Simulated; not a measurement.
# Relaxation around Te on the Si site in ThSiO₄

Te on the Si site in ThSiO₄, a crystal with space group I4₁/amd: charge state −1, in a supercell of 48 atoms whose total spin moment was set to 1 μB. The atoms were relaxed with PBEsol.

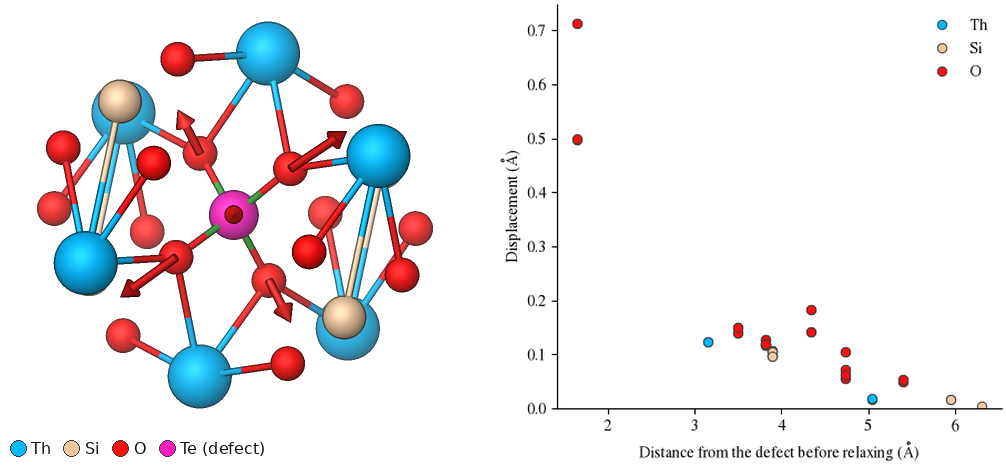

Left: the surroundings of the defect before relaxing, with arrows 2 times as long as the displacements. Right: how far each other atom moves.

The nearest neighbours of the Te atom are four O. Their distance from it grows from 1.64 to 2.08 Å on average. Most of their motion is sideways. Te itself leaves the site's centre by 0.23 Å. The largest displacement of another atom is 0.71 Å; beyond 4.8 Å, half the shortest distance between a defect and its periodic image, no atom moves by more than 0.06 Å.

The run (relaxation of atoms, PBEsol, spin-polarised, Th8Si7TeO32, 48 atoms, charge -1, k-mesh 1×1×1, cutoff 420 eV) took 4 min on 4 threads of Arm Neoverse V1, shared host.
